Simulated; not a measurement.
# Single-point calculation of O

System: O (P4₁2₁2, 12 atoms in the cell).
Method: DFT, PBEsol, plane waves, PAW, no spin polarisation.

The structure derives from a Materials Project entry. Figures and captions count atoms from 1; the log counts them from 0 in places.

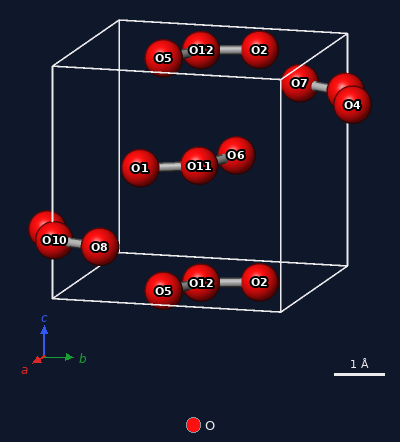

*The input geometry (ball-and-stick view of the cell of the calculation, seen slightly off an axis; atoms are numbered from 1 in the order of the input).*

## Results in brief

```json
{"quantity": "outcome", "value": "converged"}
{"quantity": "space group (tolerance 0.01 Å)", "value": "P4₁2₁2 (92)"}
{"quantity": "electrons treated", "value": "72"}
{"quantity": "free energy", "value": "−6688.5941 eV"}
{"quantity": "Fermi energy", "value": "4.859 eV"}
{"quantity": "gap on the k-point mesh", "value": "0.55 eV"}
{"quantity": "pressure", "value": "38.80 GPa"}
{"quantity": "largest force (length of the vector)", "value": "8.313 eV/Å"}
{"quantity": "hardware", "value": "2 threads of Arm Neoverse N1, 98 GiB of memory available, shared host"}
{"quantity": "wall time", "value": "19 s (CPU time 38 s)"}
{"quantity": "peak memory", "value": "0.4 GiB"}
```

## Remarks

Settings noted for this run: scf.mixing.algorithm set to broyden; scf.mixing.beta set to 0.7.

## Input
```yaml
crystal:
  lattice:
    - [4.8036505208, 0.0, 0.0]
    - [0.0, 4.8036505208, 0.0]
    - [0.0, 0.0, 4.7930558918]
  atoms:
    - { symbol: O, position: [0.590812257, 0.2652187425, 0.4954785624] }
    - { symbol: O, position: [0.409187743, 0.7347812575, -0.0045214376] }
    - { symbol: O, position: [0.7652187425, 0.909187743, 0.2454785624] }
    - { symbol: O, position: [0.2347812575, 0.090812257, 0.7454785624] }
    - { symbol: O, position: [0.7347812575, 0.409187743, 1.0045214376] }
    - { symbol: O, position: [0.2652187425, 0.590812257, 0.5045214376] }
    - { symbol: O, position: [0.909187743, 0.7652187425, 0.7545214376] }
    - { symbol: O, position: [0.090812257, 0.2347812575, 0.2545214376] }
    - { symbol: O, position: [1.006079176, -0.006079176, 0.75] }
    - { symbol: O, position: [-0.006079176, 1.006079176, 0.25] }
    - { symbol: O, position: [0.493920824, 0.493920824, 0.5] }
    - { symbol: O, position: [0.506079176, 0.506079176, 0.0] }
basis:
  ecutwfc: 420
kpoints:
  mp_grid: { grid: [6, 6, 6] }
hamiltonian:
  xc: pbesol
scf:
  occupations: { method: gaussian, width: 0.02 }
  mixing: { algorithm: broyden, beta: 0.7 }
output:
  forces: true
  eigenvalues: true
  stress: true
```

Command:
```bash
dft run input.yaml --threads 2 --pin off --max-ram 3584MiB --backend cpu --events-out ev --progress --plain --runs-dir out
```

## What the program printed
```
Engine: dft, aarch64-unknown-linux-gnu
Pseudopotentials: kind: paw
Pseudopotential: O, paw, valence charge 6, recommended cutoff 420 eV (normal), O.paw
Functional definition: PBEsol
  exchange = pbesol_x
  correlation = pbesol_c
Crystal: 12 atoms, lattice volume = 110.600 Å³
Basis set: ecut = 420 eV, 2109 PW (Γ), exchange–correlation on 72×72×72 points (8 copies of the dense FFT grid, shifted against one another)
Bands: 48, of which v1, the nominal top of the filled ones, is band 36 counted from 1 (35 counted from 0)
Symmetry: 8 space group operations
Space group: P41212 (ITA 92), of the structure as read, at distance tolerance 4.8e-5 Å
k-points: 40 of 216 (time reversal used)
Non-local potential: O, projectors of the file, l = 0: 2, l = 1: 2, l = 2: 1
PAW form: soft (Blöchl's): semilocal exchange-correlation on the pseudo side does not see the compensation charge
PAW frozen core: O, regenerated for the run's functional, and the local potential with it (the file was generated under x = pbe(κ = 0.804, μ = 0.2195149727645171), c = pbe(β = 0.06672455060314922))
PAW one-centre angular grid: O, 110 points (default); XC on 64 Gauss nodes
Initial density: superposition of atomic densities (neutral atoms: chi_scale 0, normalization atom), corrected by the library's trained network
Initial wavefunctions: pseudopotential atomic-orbital guess
Functional: x = pbesol(κ = 0.804, μ = 0.12345679012345678), c = pbesol(β = 0.046)
SCF iter   1: F=—  HF=-6688.655101 eV  |F-HF|=—  |Δ(HF+E_count)|=         —  Δρ=2.18e-2  dr2=2.94e-1  ethr=1.77e-3  ⟨swp⟩=6.5  Hψ=7880  notcnv=0  defer=8
preconditioner: auto → Resta (q_TF=auto, 2.540 Å⁻¹)  ε∞=3.8  [insulator: Δε(μ)=0.591 eV  Ē_g=17.799 eV  σ=0.020 eV  W_gap=1.00  n_scr=26 (ndim 8)  ℏωp=30.0 eV  f_vac=0.064  D(μ)=0.00/eV (n_scr^D=0)  ε∞_Penn≈3.8]
SCF iter   2: F=—  HF=-6688.619875 eV  |F-HF|=—  |Δ(HF+E_count)|=   3.52e-2  Δρ=1.37e-2  dr2=1.21e-1  ethr=4.08e-4  ⟨swp⟩=2.0  Hψ=3341  notcnv=0  defer=320  κ⁻¹=1.0e0(r=1)
SCF iter   3: F=—  HF=-6688.593402 eV  |F-HF|=—  |Δ(HF+E_count)|=   2.65e-2  Δρ=3.37e-3  dr2=7.20e-3  ethr=1.69e-4  ⟨swp⟩=2.0  Hψ=3200  notcnv=0  defer=80  κ⁻¹=2.9e-2(r=2)
automatic band count: iteration 3 solves 42 bands in place of 48: the levels show a gap, and the empty bands left out lie too high to hold charge; the band table lists the bands solved (type scf.n_extra_bands for more)
SCF iter   4: F=—  HF=-6688.593709 eV  |F-HF|=—  |Δ(HF+E_count)|=   3.06e-4  Δρ=5.80e-4  dr2=3.54e-4  ethr=1.00e-5  ⟨swp⟩=2.1  Hψ=2982  notcnv=0  defer=80  κ⁻¹=9.7e-4(r=3)
SCF iter   5: F=—  HF=-6688.594064 eV  |F-HF|=—  |Δ(HF+E_count)|=   3.55e-4  Δρ=1.92e-4  dr2=3.76e-5  ethr=4.92e-7  ⟨swp⟩=2.3  Hψ=2851  notcnv=0  defer=80  κ⁻¹=8.2e-5(r=4)
SCF iter   6: F=—  HF=-6688.594111 eV  |F-HF|=—  |Δ(HF+E_count)|=   4.63e-5  Δρ=5.39e-5  dr2=2.20e-6  ethr=5.23e-8  ⟨swp⟩=2.0  Hψ=2720  notcnv=0  defer=80  κ⁻¹=3.9e-6(r=5)
SCF iter   7: F=—  HF=-6688.594114 eV  |F-HF|=—  |Δ(HF+E_count)|=   3.36e-6  Δρ=1.35e-5  dr2=1.41e-7  ethr=3.06e-9  ⟨swp⟩=2.0  Hψ=2768  notcnv=0  defer=80  κ⁻¹=2.5e-7(r=6)
SCF iter   8: F=-6688.594114 eV  HF=-6688.594114 eV  |F-HF|=5.61e-9  |Δ(HF+E_count)|=   1.90e-7  Δρ=3.66e-6  dr2=8.07e-9  ethr=1.39e-10  ⟨swp⟩=9.1  Hψ=6816  notcnv=0
SCF 1 converged in 8 iterations: F = -6688.594114 eV  dr2 = 8.07e-9
  greatest PAW one-centre occupation: 0.889 electrons in one spin orbital (limit 2), on the O atom at site 7 (counted from 0), in its partial waves of l = 0
```

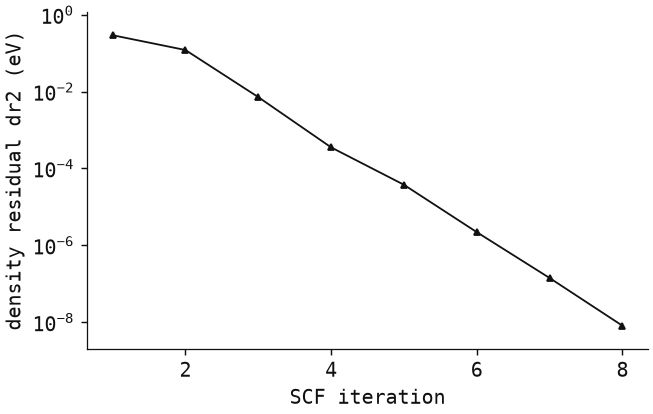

*Convergence of the self-consistent field: density residual dr2 against the SCF iteration.*

The residual falls at every step.

```
SCF converged after 8 iterations
Stability not checked: this state was not tested for a lower state beside it, because the mixer in use, unlike msr1, does not test its closes by its own steps (another_mixer; see scf.mixing.algorithm and scf.lower_state_search)
Free energy (F): -6688.594114 eV
Harris-Foulkes:  -6688.594114 eV  (|F-HF|=5.61e-9)
Internal energy: -6688.594114 eV  (E = F + TS)
E sigma→0 (E₀):  -6688.594114 eV
Fermi energy:    4.858925 eV
--- Per-component energies (eV) ---
  E_band       = -477.529555
  E_kinetic    = 2101.595389
  E_local      = -4972.487698  (includes V_loc(G=0)·N_el)
  E_nonlocal   = 591.676971
  E_hartree    = 1664.695393
  E_xc         = -860.134609
  E_vxc        = -1102.710631  (∫ρ·V_xc dr)
  E_paw        = -1824.934686  (= ΣΔE_a)
  E_vpaw       = -425.022210  (= ΣTr[D̂ρ^β])
  E_aug_tail   = 0.029225  (compensation charges beyond the density's cutoff)
  E_ewald      = -3389.457553
  E_core_change = 0.423455  (= ΣΔE_core)
  E_smearing   = -0.000000  (= −TS)
  E_closure    = -0.000000  (closes the sum)
  Σ components = -6688.594114   (vs F -6688.594114, Δ=0.00e0)
--- Forces (eV/Å), atoms counted from 1 ---
  atom   1  O     -0.43884257    -5.19543153     0.38607277
  atom   2  O      0.43884257     5.19543153     0.38607277
  atom   3  O     -5.19543153     0.43884257     0.38607277
  atom   4  O      5.19543153    -0.43884257     0.38607277
  atom   5  O      5.19543153     0.43884257    -0.38607277
  atom   6  O     -5.19543153    -0.43884257    -0.38607277
  atom   7  O      0.43884257    -5.19543153    -0.38607277
  atom   8  O     -0.43884257     5.19543153    -0.38607277
  atom   9  O     -5.87784548     5.87784548     0.00000000
  atom  10  O      5.87784548    -5.87784548    -0.00000000
  atom  11  O      5.87784548     5.87784548    -0.00000000
  atom  12  O     -5.87784548    -5.87784548     0.00000000
  max |Σ_I F_I| component: 8.88e-16 eV/Å
--- Stress (GPa, compression-positive) ---
       46.628825       0.000000       0.000000
        0.000000      46.628825       0.000000
        0.000000       0.000000      23.128462
  P = ⅓ Tr σ = 38.7954 GPa (387.954 kbar)
--- Band table (eV; the first three rows and the last of 40) ---
  k-point 0: bands = ["-25.7907", "-25.4559", "-25.0376", "-25.0376", "-19.2351", "-19.2351", "-18.9146", "-18.6906", "-8.8400", "-8.1363", "-8.1363", "-7.2173", "-6.6256", "-6.6256", "-5.5284", "-5.2221", "-5.2221", "-4.9739", "-4.5418", "-3.9471", "-3.6351", "-3.6351", "-3.3973", "-3.1582", "-0.0140", "0.2428", "1.3173", "1.3173", "1.3568", "2.1005", "2.5915", "2.5915", "3.6205", "3.6205", "3.9362", "4.1919", "5.6290", "5.6290", "5.9899", "6.3226", "11.5560", "11.7629"]
  k-point 1: bands = ["-25.7491", "-25.4239", "-25.1267", "-25.0323", "-19.2331", "-19.1819", "-18.9403", "-18.7258", "-8.7992", "-8.2326", "-7.9947", "-7.2416", "-6.6627", "-6.3138", "-5.5441", "-5.2624", "-5.1695", "-5.0853", "-4.6426", "-4.0009", "-3.7843", "-3.4972", "-3.4891", "-3.2427", "0.1352", "0.2627", "1.0172", "1.4659", "1.5693", "2.0800", "2.2852", "2.6528", "3.5824", "3.7874", "3.9738", "4.1467", "5.5339", "5.7572", "5.9913", "6.2311", "11.5881", "11.8446"]
  k-point 2: bands = ["-25.6324", "-25.3363", "-25.2814", "-25.1023", "-19.1816", "-19.0803", "-19.0085", "-18.8210", "-8.6853", "-8.3597", "-7.7729", "-7.3353", "-6.4070", "-5.8193", "-5.6598", "-5.2875", "-5.2610", "-5.0935", "-4.8516", "-4.3578", "-3.8921", "-3.7007", "-3.3936", "-3.3158", "0.3401", "0.5440", "0.7295", "1.6313", "1.7569", "1.9034", "2.0253", "2.4721", "3.6776", "3.9894", "4.0222", "4.0513", "5.5436", "5.8721", "5.9854", "5.9937", "11.6739", "11.9081"]
  k-point 39: bands = ["-25.3376", "-25.3376", "-25.3376", "-25.3376", "-19.0412", "-19.0412", "-19.0412", "-19.0412", "-8.0901", "-8.0901", "-8.0901", "-8.0901", "-5.9006", "-5.9006", "-5.9006", "-5.9006", "-4.4497", "-4.4497", "-4.4497", "-4.4497", "-3.8186", "-3.8186", "-3.8186", "-3.8186", "0.8000", "0.8000", "0.8000", "0.8000", "2.0654", "2.0654", "2.0654", "2.0654", "4.0649", "4.0649", "4.0649", "4.0649", "5.6618", "5.6618", "5.6618", "5.6618", "11.8758", "11.8758"]
```

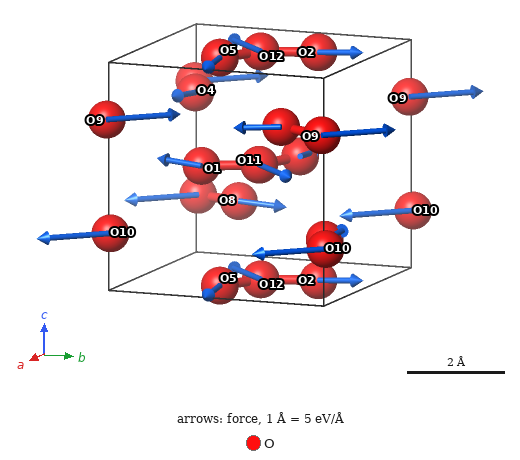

*Forces on the atoms as blue arrows (ball-and-stick view of the cell of the calculation, seen slightly off an axis; bonded neighbours outside the cell are drawn too; atoms are numbered from 1 in the order of the input).*

The largest act on O9, O10, O11, O12 (8.31 eV/Å); O1, O2, O3, O4, O5, O6 and 2 more (5.23 eV/Å). The geometry is not a stationary point of this energy.

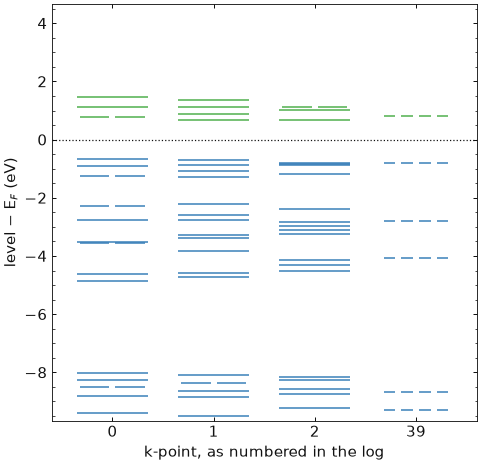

*Kohn–Sham levels near the Fermi level (dotted) at the few k-points that the log prints; levels within 0.02 eV of each other stand side by side.*

Among these points the highest filled and lowest empty levels are 1.34 eV apart; the gap on the full mesh, 0.55 eV, has an edge at a point that isn't printed.
